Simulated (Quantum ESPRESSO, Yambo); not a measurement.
Related calculations, starting from YVO4 (I4_1/amd).

Symmetry: I4_1/amd, No. 141, tetragonal system. The conventional cell has a = 7.118 Å, b = 7.118 Å, c = 6.289 Å, α = 90.00°, β = 90.00°, γ = 90.00°. Nearest to Y lie 8 O at 2.30 to 2.43 Å. Nearest to V lie 4 O at 1.71 Å. O has 1 V at 1.71 Å and 2 Y at 2.30 to 2.43 Å nearest. Farther neighbours and most contacts between anions are not listed.

```xyz
12
Lattice="-3.5591 3.5591 3.1446 3.5591 -3.5591 3.1446 3.5591 3.5591 -3.1446" Properties=species:S:1:pos:R:3 pbc="T T T"
Y     0.0000    3.5591    1.5723
Y     0.0000    0.0000    0.0000
V     0.0000    0.0000    3.1446
V     3.5591    0.0000    1.5723
O     0.0000    1.3112    2.0491
O     2.2480    0.0000    0.4767
O     3.5591    2.2480   -1.0956
O     4.8703    0.0000    0.4767
O     3.5591   -1.3112    2.6679
O     2.2480    3.5591    1.0956
O     3.5591    1.3112    2.6679
O     1.3112    0.0000    4.2402
```

The cell and positions come from the Crystallography Open Database and are kept as given unless a step says otherwise.

Gaps on the mesh. One mesh (4×4×4), Godby-Needs plasmon pole, 157 bands in every cell; hydrostatic strain per length. Fractional positions are the same in all cells, though this structure has free coordinates, so these are clamped-ion slopes. Program: Yambo 5.3.0.

| run | strain (%) | PBEsol gap (eV) | G0W0 gap (eV) |
| --- | --- | --- | --- |
| -2 % | -2 | 3.133 | 5.506 |
| +0 % | 0 | 2.931 | 5.264 |
| +1 % | 1 | 2.833 | 5.142 |
| +2 % | 2 | 2.736 | 5.024 |

Q: Fit the last column against the strain by a parabola and predict the withheld run, -1 % (strain = -1). How good is the prediction?

A parabola y = a + b x + c x² by least squares on 4 rows; the slopes between neighbouring rows, -0.1211, -0.1213 and -0.1188 eV per %, rise and fall, which is numerical noise more than curvature, so slope and curvature are rough.

G0W0: 5.263 −0.1207 x +0.00037 x² eV, with an r.m.s. residual of 0.000 eV. It predicts 5.384 eV; the run gave 5.384 eV, a miss of +0.000 eV, 0 % of the range of the series. The prediction is good.

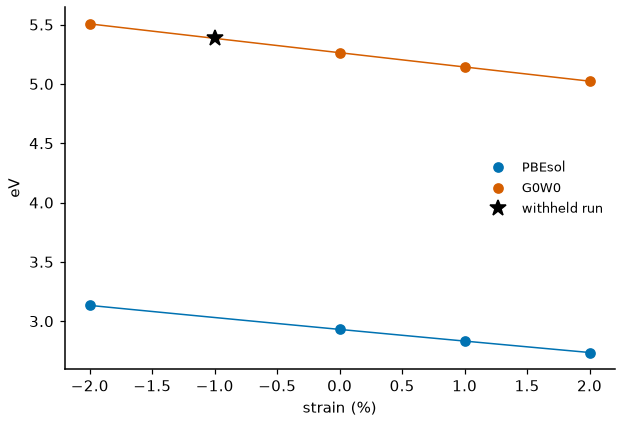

The fit and the withheld run.

At zero strain the slopes are −99 (PBEsol) and −121 (G0W0) meV per %. A change of 1 % in length is 3 % in volume, so the volume deformation potential of this gap is -4.02 eV in G0W0.

Limits: not at the basis limit; no spin polarisation; no spin-orbit coupling.

Measured cost of this study's runs, whether or not they are used above (PBEsol, YVO4, 12 atoms, k-mesh 4×4×4, cutoff 76 Ry), on shared hosts:

| program | run | bands | screening cutoff | frequencies | hardware | runs | wall time |
| --- | --- | --- | --- | --- | --- | --- | --- |
| Quantum ESPRESSO's pw.x | SCF | – | – | – | 8 MPI ranks of Arm Neoverse V2 | 5 | 32 to 39 s each |
| Quantum ESPRESSO's pw.x | states at fixed density | 157 | – | – | 8 MPI ranks of Arm Neoverse V2 | 5 | 30 to 34 s each |

Each time is that of one step. Some steps read the files of earlier runs, which need not all be listed here.

[Paths, hosts, dates, memory and timing lines, banners, echoed tables and standing remarks are left out of the program output.]

[Logs are printed without paths, hosts, clocks, repeated set-up lines and the standing remarks that a program may print on its own settings, such as how far it seeks lower states.]

[Runs of the session that timed out or met a known fault of the program may be left out.]

[Hosts, paths, dates, database ids (printed as entryN), source tags and the programs' standing remarks are cut or masked in the printed files.]

[This study's Quantum ESPRESSO runs used version 7.5.]
